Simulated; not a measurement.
PtW4Se8: geometry relaxation (part 1 of 3)

The run: geometry relaxation of PtW4Se8 (slab, 13 atoms in the cell). Method and program: DFT PBE+D3(BJ), scalar-relativistic, plane waves, PAW, spin-polarised.

The structure derives from an entry of the Crystallography Open Database. The input holds or restrains some coordinates. Forces given for the steps count only the free coordinates. It belongs to a series of runs on one base structure; here: Pt put at a hollow Se-Se-Se site.

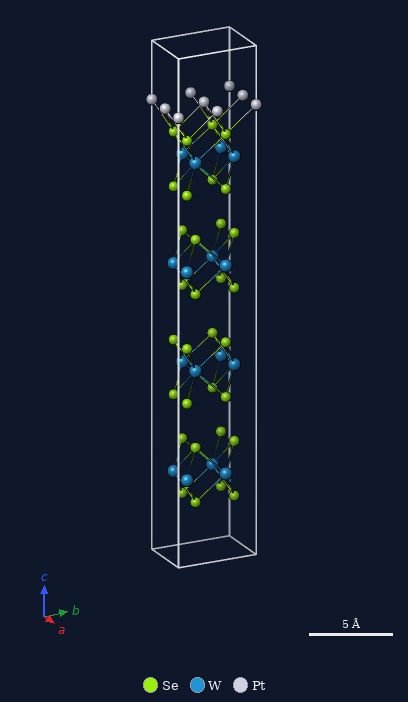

The structure as given in the input (ball-and-stick view of the 2 × 2 repeat of the cell, with the vacuum cut short, seen slightly off an axis). An atom can appear more than once, as a periodic image.

**Input file**
```yaml
crystal:
  lattice:
    - [3.2790275646, 0.0, 0.0]
    - [-1.6395137823, 2.8397211706, 0.0]
    - [0.0, 0.0, 41.5516618971]
  atoms:
    - { symbol: Se, position: [0.3333333333, 0.6666666667, 0.2045646217] }
    - { symbol: W, position: [0.6666666667, 0.3333333333, 0.2451014447] }
    - { symbol: Se, position: [0.3333333333, 0.6666666667, 0.2856382677] }
    - { symbol: Se, position: [0.6666666667, 0.3333333333, 0.3584527079] }
    - { symbol: W, position: [0.3333333333, 0.6666666667, 0.3989895308] }
    - { symbol: Se, position: [0.6666666667, 0.3333333333, 0.4395263538] }
    - { symbol: Se, position: [0.3333333333, 0.6666666667, 0.5123700469] }
    - { symbol: W, position: [0.6666666667, 0.3333333333, 0.5529054229] }
    - { symbol: Se, position: [0.3333333333, 0.6666666667, 0.5934410746] }
    - { symbol: Se, position: [0.6666666667, 0.3333333333, 0.6663176619] }
    - { symbol: W, position: [0.3333333333, 0.6666666667, 0.706887437] }
    - { symbol: Se, position: [0.6666666667, 0.3333333333, 0.747475182] }
    - { symbol: Pt, position: [0.0, 0.0, 0.7893507634], spin: 2.0 }
basis:
  ecutwfc: 420
kpoints:
  mp_grid: { grid: [9, 9, 1] }
hamiltonian:
  xc: pbe
  dispersion: d3bj
scf:
  occupations: { method: gaussian, width: 0.05 }
output:
  forces: true
  eigenvalues: true
  populations: true
  write_density: true
  write_potential: true
  elf: true
  volumetric_format: npy
magnetization:
  spin_polarized: true
relax:
  adjacent_minimum: "off"
  f_tol: 0.03
  max_steps: 70
  constraints: [{ sites: [0, 1, 2, 3, 4, 5] }]
efield:
  axis: 3
  dipole_correction: true
  ramp_width: 0.04
```

Hardware: 4 threads of Arm Neoverse V1, 24 GiB of memory available, shared host.

Run as:
```bash
dft run input.yaml --threads 4 --pin off --max-ram 10240MiB --backend cpu --events-out ev --progress --plain --runs-dir out
```

**What the program printed**
```
Engine: dft, aarch64-unknown-linux-gnu
Pseudopotentials: kind: paw
Pseudopotential: Se, paw, valence charge 16, recommended cutoff 420 eV (normal), Se.paw
Pseudopotential: W, paw, valence charge 14, recommended cutoff 420 eV (normal), W.paw
Pseudopotential: Pt, paw, valence charge 18, recommended cutoff 420 eV (normal), Pt.paw
Functional definition: PBE
  parameter kappa = 0.804
  parameter beta = 0.06672455060314922
  exchange = pbe_x(kappa = kappa, mu = beta*pi^2/3)
  correlation = pbe_c(beta = beta)
Crystal: 13 atoms, lattice volume = 386.909 Å³
Basis set: ecut = 420 eV, 7711 PW (Γ), exchange–correlation on 48×48×576 points (8 copies of the dense FFT grid, shifted against one another)
Bands: 123, of which v1, the nominal top of the filled ones, is band 101 counted from 1 (100 counted from 0)
Symmetry: 6 space group operations
k-points: 12 of 81 (time reversal used)
Non-local potential: Se, projectors of the file, l = 0: 2, l = 1: 2, l = 2: 3, l = 3: 1
Non-local potential: W, projectors of the file, l = 0: 3, l = 1: 2, l = 2: 2, l = 3: 1
Non-local potential: Pt, projectors of the file, l = 0: 3, l = 1: 2, l = 2: 2, l = 3: 1
PAW form: soft (Blöchl's): semilocal exchange-correlation on the pseudo side does not see the compensation charge
PAW one-centre angular grid: Se, 590 points (default); XC on 64 Gauss nodes
PAW one-centre angular grid: W, 590 points (default); XC on 64 Gauss nodes
PAW one-centre angular grid: Pt, 590 points (default); XC on 64 Gauss nodes
Initial density: superposition of atomic densities (neutral atoms: chi_scale 0, normalization atom)
Starting moments: Σ|m| = 2 μB on 1 of 13 sites
Initial wavefunctions: pseudopotential atomic-orbital guess
Functional: x = pbe(κ = 0.804, μ = 0.2195149727645171), c = pbe(β = 0.06672455060314922)
SCF iter   1: F=—  HF=-97825.271697 eV  |F-HF|=—  |Δ(HF+E_count)|=         —  Δρ=1.75e-2 (↑1.75e-2 ↓1.49e-2)  dr2=6.48e0  dr2_m=2.24e-1  M=0.716 μB ∫|m|=0.771 μB  β_m=0.47  ethr=3.10e-3  p=0.000 e·Å  D=2.89e-6 V/Å  ΔV_dip=-0.00 eV  dr2_dipole=2.08e-1  V_vac-E_F(+/−)=5.39/5.39 eV  ⟨swp⟩=7.1  Hψ=11122  notcnv=0  defer=26
Mixer restart at iter 1: flushing history
efield: sawtooth ramp at fractional position 0.9770 (placed from the atoms, in the widest stretch of the axis that holds none; the zero of the levels goes with the place), width 0.0400; the density the first Hamiltonian is built on has a dipole p = 0.000 e·Å; the dipole correction subtracts the counter field D = 2.89e-6 V/Å, which shifts the + side's vacuum level by -0.00 eV against the − side's; the planar-averaged density in the ramp window peaks in size at 1.1e-5 e/Å³
preconditioner: auto → Resta (q_TF=auto, 2.448 Å⁻¹)  ε∞=4.8  [insulator: Δε(μ)=0.112 eV  Ē_g=8.782 eV  σ=0.050 eV  W_gap=0.58  n_scr=110 (ndim 8)  ℏωp=17.1 eV  f_vac=0.342  D(μ)=4.44/eV (n_scr^D=18)  ε∞_Penn≈4.8  vacuum switching on, ρ_ref=5.6e-3 e/Å³]
spin=Collinear: Resta preconditioning applied to the charge; magnetization (m = ρ↑ − ρ↓) channel mixes plain (no charge-response kernel on spin).
SCF iter   2: F=—  HF=-97824.909753 eV  |F-HF|=—  |Δ(HF+E_count)|=   3.62e-1  Δρ=1.18e-2 (↑1.16e-2 ↓1.18e-2)  dr2=2.57e0  dr2_m=1.31e-1  M=0.376 μB ∫|m|=0.502 μB  β_m=0.42  ethr=3.10e-3  p=0.056 e·Å  D=2.63e-2 V/Å  ΔV_dip=-1.09 eV  dr2_dipole=2.36e-1  V_vac-E_F(+/−)=4.74/5.83 eV  ⟨swp⟩=2.0  Hψ=3623  notcnv=0  defer=337
preconditioner: auto → LDOS  [metal: Δε(μ)=0.029 eV  Ē_g=8.761 eV  σ=0.050 eV  W_gap=0.32  n_scr=110 (ndim 8)  ℏωp=17.1 eV  f_vac=0.342  D(μ)=2.24/eV (n_scr^D=12)]
spin=Collinear: LDOS preconditioning applied to the charge; magnetization (m = ρ↑ − ρ↓) channel mixes plain (no charge-response kernel on spin).
density mixer auto → msr1: a metal under ldos (density of states about μ 0.42 of a free-electron gas's, 110 screened modes)
SCF iter   3: F=—  HF=-97824.678752 eV  |F-HF|=—  |Δ(HF+E_count)|=   2.31e-1  Δρ=7.38e-3 (↑7.21e-3 ↓7.38e-3)  dr2=8.45e-1  dr2_m=6.19e-2  M=0.299 μB ∫|m|=0.402 μB  β_m=0.46  ethr=1.27e-3  p=-0.014 e·Å  D=-6.75e-3 V/Å  ΔV_dip=0.28 eV  dr2_dipole=1.76e-2  V_vac-E_F(+/−)=4.84/4.56 eV  ⟨swp⟩=2.1  Hψ=4266  notcnv=0  defer=353
SCF iter   4: F=—  HF=-97824.972695 eV  |F-HF|=—  |Δ(HF+E_count)|=   2.94e-1  Δρ=6.69e-3 (↑6.61e-3 ↓6.69e-3)  dr2=2.33e0  dr2_m=3.50e-2  M=0.187 μB ∫|m|=0.305 μB  β_m=0.34  ethr=4.18e-4  p=0.029 e·Å  D=1.36e-2 V/Å  ΔV_dip=-0.56 eV  dr2_dipole=1.24e-1  V_vac-E_F(+/−)=5.03/5.60 eV  ⟨swp⟩=3.1  Hψ=4641  notcnv=0  defer=351  recentre
SCF iter   5: F=—  HF=-97824.770938 eV  |F-HF|=—  |Δ(HF+E_count)|=   2.02e-1  Δρ=3.42e-3 (↑3.36e-3 ↓3.42e-3)  dr2=6.08e-1  dr2_m=2.23e-2  M=0.151 μB ∫|m|=0.258 μB  β_m=0.28  ethr=4.18e-4  p=-0.089 e·Å  D=-4.15e-2 V/Å  ΔV_dip=1.73 eV  dr2_dipole=8.90e-2  V_vac-E_F(+/−)=5.08/3.36 eV  ⟨swp⟩=3.0  Hψ=4406  notcnv=0  defer=379
SCF iter   6: F=—  HF=-97824.755503 eV  |F-HF|=—  |Δ(HF+E_count)|=   1.54e-2  Δρ=2.78e-3 (↑2.64e-3 ↓2.78e-3)  dr2=2.09e-1  dr2_m=1.73e-2  M=0.113 μB ∫|m|=0.221 μB  β_m=0.25  ethr=3.01e-4  p=-0.001 e·Å  D=-3.81e-4 V/Å  ΔV_dip=0.02 eV  dr2_dipole=5.63e-2  V_vac-E_F(+/−)=5.10/5.08 eV  ⟨swp⟩=3.0  Hψ=3702  notcnv=0  defer=380
SCF iter   7: F=—  HF=-97824.791433 eV  |F-HF|=—  |Δ(HF+E_count)|=         —  Δρ=2.62e-3 (↑2.22e-3 ↓2.62e-3)  dr2=4.23e-2  dr2_m=1.89e-2  M=0.017 μB ∫|m|=0.066 μB  β_m=0.25  ethr=1.04e-4  p=-0.035 e·Å  D=-1.62e-2 V/Å  ΔV_dip=0.67 eV  dr2_dipole=3.66e-4  V_vac-E_F(+/−)=5.20/4.53 eV  ⟨swp⟩=2.4  Hψ=3852  notcnv=0  defer=336
SCF iter   8: F=—  HF=-97824.788913 eV  |F-HF|=—  |Δ(HF+E_count)|=   2.52e-3  Δρ=1.64e-3 (↑1.34e-3 ↓1.64e-3)  dr2=7.43e-3  dr2_m=7.14e-3  M=0.011 μB ∫|m|=0.052 μB  β_m=0.32  ethr=2.10e-5  p=-0.041 e·Å  D=-1.94e-2 V/Å  ΔV_dip=0.81 eV  dr2_dipole=4.50e-5  V_vac-E_F(+/−)=5.18/4.37 eV  ⟨swp⟩=2.0  Hψ=3799  notcnv=0  defer=337
SCF iter   9: F=—  HF=-97824.789413 eV  |F-HF|=—  |Δ(HF+E_count)|=   5.00e-4  Δρ=1.17e-3 (↑9.97e-4 ↓1.17e-3)  dr2=1.31e-2  dr2_m=3.72e-3  M=0.009 μB ∫|m|=0.041 μB  β_m=0.35  ethr=3.68e-6  p=-0.039 e·Å  D=-1.83e-2 V/Å  ΔV_dip=0.76 eV  dr2_dipole=4.31e-5  V_vac-E_F(+/−)=5.15/4.40 eV  ⟨swp⟩=2.5  Hψ=3885  notcnv=0  defer=337
SCF iter  10: F=—  HF=-97824.789448 eV  |F-HF|=—  |Δ(HF+E_count)|=   3.54e-5  Δρ=6.99e-4 (↑6.16e-4 ↓6.99e-4)  dr2=9.10e-3  dr2_m=1.18e-3  M=0.005 μB ∫|m|=0.027 μB  β_m=0.27  ethr=3.68e-6  p=-0.038 e·Å  D=-1.76e-2 V/Å  ΔV_dip=0.73 eV  dr2_dipole=8.40e-5  V_vac-E_F(+/−)=5.14/4.41 eV  ⟨swp⟩=2.1  Hψ=3583  notcnv=0  defer=337
SCF iter  11: F=—  HF=-97824.788531 eV  |F-HF|=—  |Δ(HF+E_count)|=   9.18e-4  Δρ=3.17e-4 (↑2.52e-4 ↓3.17e-4)  dr2=1.81e-4  dr2_m=2.47e-4  M=0.002 μB ∫|m|=0.018 μB  β_m=0.32  ethr=3.68e-6  p=-0.037 e·Å  D=-1.73e-2 V/Å  ΔV_dip=0.72 eV  dr2_dipole=1.91e-6  V_vac-E_F(+/−)=5.13/4.41 eV  ⟨swp⟩=2.0  Hψ=3452  notcnv=0  defer=337
SCF iter  12: F=—  HF=-97824.788609 eV  |F-HF|=—  |Δ(HF+E_count)|=   7.83e-5  Δρ=1.22e-4 (↑1.05e-4 ↓1.22e-4)  dr2=2.11e-4  dr2_m=3.06e-5  M=0.001 μB ∫|m|=0.009 μB  β_m=0.28  ethr=8.98e-8  p=-0.037 e·Å  D=-1.71e-2 V/Å  ΔV_dip=0.71 eV  dr2_dipole=6.81e-7  V_vac-E_F(+/−)=5.12/4.41 eV  ⟨swp⟩=3.0  Hψ=5914  notcnv=0  defer=337
SCF iter  13: F=—  HF=-97824.788614 eV  |F-HF|=—  |Δ(HF+E_count)|=   5.51e-6  Δρ=6.44e-5 (↑6.09e-5 ↓6.44e-5)  dr2=1.06e-5  dr2_m=1.04e-5  M=0.000 μB ∫|m|=0.006 μB  β_m=0.43  ethr=8.98e-8  p=-0.036 e·Å  D=-1.69e-2 V/Å  ΔV_dip=0.70 eV  dr2_dipole=1.30e-6  V_vac-E_F(+/−)=5.12/4.42 eV  ⟨swp⟩=2.0  Hψ=3481  notcnv=0  defer=337
SCF iter  14: F=—  HF=-97824.788630 eV  |F-HF|=—  |Δ(HF+E_count)|=   1.60e-5  Δρ=3.48e-5 (↑3.48e-5 ↓3.42e-5)  dr2=1.27e-5  dr2_m=3.11e-6  M=0.000 μB ∫|m|=0.004 μB  β_m=0.44  ethr=5.25e-9  p=-0.036 e·Å  D=-1.70e-2 V/Å  ΔV_dip=0.71 eV  dr2_dipole=5.54e-8  V_vac-E_F(+/−)=5.12/4.41 eV  ⟨swp⟩=2.9  Hψ=5774  notcnv=0  defer=337
SCF iter  15: F=—  HF=-97824.788635 eV  |F-HF|=—  |Δ(HF+E_count)|=   4.67e-6  Δρ=2.02e-5 (↑2.02e-5 ↓2.00e-5)  dr2=1.18e-5  dr2_m=9.44e-7  M=0.000 μB ∫|m|=0.002 μB  β_m=0.36  ethr=5.25e-9  p=-0.036 e·Å  D=-1.69e-2 V/Å  ΔV_dip=0.70 eV  dr2_dipole=1.55e-6  V_vac-E_F(+/−)=5.12/4.42 eV  ⟨swp⟩=2.1  Hψ=4116  notcnv=0  defer=337
SCF iter  16: F=—  HF=-97824.788636 eV  |F-HF|=—  |Δ(HF+E_count)|=   5.58e-7  Δρ=1.19e-5 (↑1.13e-5 ↓1.19e-5)  dr2=6.89e-6  dr2_m=3.21e-7  M=0.000 μB ∫|m|=0.001 μB  β_m=0.28  ethr=5.25e-9  p=-0.036 e·Å  D=-1.71e-2 V/Å  ΔV_dip=0.71 eV  dr2_dipole=8.92e-7  V_vac-E_F(+/−)=5.12/4.41 eV  ⟨swp⟩=2.0  Hψ=3650  notcnv=0  defer=337
SCF iter  17: F=—  HF=-97824.788635 eV  |F-HF|=—  |Δ(HF+E_count)|=   3.00e-7  Δρ=7.95e-6 (↑7.86e-6 ↓7.95e-6)  dr2=2.81e-7  dr2_m=1.70e-7  M=0.000 μB ∫|m|=0.001 μB  β_m=0.40  ethr=3.41e-9  p=-0.036 e·Å  D=-1.70e-2 V/Å  ΔV_dip=0.71 eV  dr2_dipole=4.43e-8  V_vac-E_F(+/−)=5.12/4.41 eV  ⟨swp⟩=18.9  Hψ=26198  notcnv=0
SCF iter  18: F=—  HF=-97824.788636 eV  |F-HF|=—  |Δ(HF+E_count)|=   3.36e-7  Δρ=4.88e-6 (↑4.88e-6 ↓4.68e-6)  dr2=8.13e-7  dr2_m=5.59e-8  M=0.000 μB ∫|m|=0.001 μB  β_m=0.40  ethr=1.39e-10  p=-0.036 e·Å  D=-1.70e-2 V/Å  ΔV_dip=0.71 eV  dr2_dipole=3.06e-12  V_vac-E_F(+/−)=5.12/4.41 eV  ⟨swp⟩=11.5  Hψ=19825  notcnv=0
SCF iter  19: F=-97824.788635 eV  HF=-97824.788636 eV  |F-HF|=4.34e-7  |Δ(HF+E_count)|=   5.20e-8  Δρ=3.65e-6 (↑3.48e-6 ↓3.65e-6)  dr2=5.24e-7  dr2_m=2.64e-8  M=-0.000 μB ∫|m|=0.000 μB  ethr=1.39e-10  p=-0.036 e·Å  D=-1.70e-2 V/Å  ΔV_dip=0.71 eV  dr2_dipole=1.11e-11  V_vac-E_F(+/−)=5.12/4.41 eV  ⟨swp⟩=11.3  Hψ=19099  notcnv=0
WARN: the starting moments were not kept: the SCF closed with an absolute magnetisation of 3.4e-4 μB, where they sum to 2 μB in size (1 site). That is at most 0.1 of that sum. Measured as dr2_m measures the in/out step, that magnetisation stands 8.0e-9 eV from none, at or under the dr2_threshold of 2.3e-5 eV: it is no larger than a step whose dr2_m would equal this threshold. The system may hold no moment; this SCF shows only that its start led to no more than that. To try another start: raise the starting moments (crystal.atoms[].spin, magnetization.per_species, magnetization.initial_magnetization, or on a non-collinear deck that types none of these the spinor_matrix: blocks that start its atoms; where the total moment is fixed, keep their sum and leave initial_magnetization as it is; typed ones take the place of any that the run laid by itself, positive ones on a crystal's lanthanoids without a Hubbard term where scf.initial_density.shell_occupations: [] is typed) or, if the notice of its spin-set hold's release reads "site moments contracting" or "site moments show no strong build", lengthen the hold (scf.mixing.spin_hold: { on: { confirm: 4 } }). Each may lead to a state that holds a moment. A second SCF, from the converged charge density, with the starting moments and any scf.initial_density.shell_occupations laid on it anew, would have followed, and was not run: the deck does not ask for one (magnetization.retry_lost_moments is false, the default). To let it run, set magnetization.retry_lost_moments: true and run the deck again, where that key's refused combinations let it; where memory then withholds it, that run's warning says so.
SCF 1 converged in 19 iterations: F = -97824.788635 eV  dr2 = 5.24e-7
  greatest PAW one-centre occupation: 1.000 electrons in one spin orbital (limit 2), on the Pt atom at site 12 (counted from 0), in its partial waves of l = 0
relax step   1: F+E_penalty+E_count = -97824.78863526 eV  Δ(F+E_penalty+E_count) = +0.000e0 eV  max|allowed force component| = 8.785e-1 eV/Å  Δτ_max = 0.0000 Å  (19 SCF iters, dr2 threshold 2.25e-5 eV, accepted)
Initial density: handed on by an earlier stage of this run
Starting moments: Σ|m| = 2 μB on 1 of 13 sites; this step starts from the density that it was given
Initial wavefunctions: those handed on with the density
iter 1 solved again at ethr=3.53e-5 eV; its pass at ethr=3.10e-3 eV (dr2=7.14e-2 eV) is discarded
```

Time and hardware: the PBE+D3(BJ) relaxation behind this (13 atoms in its input) took 6 min on 4 threads of Arm Neoverse V1. The machine was shared, so the time is rough. The program was a development build.
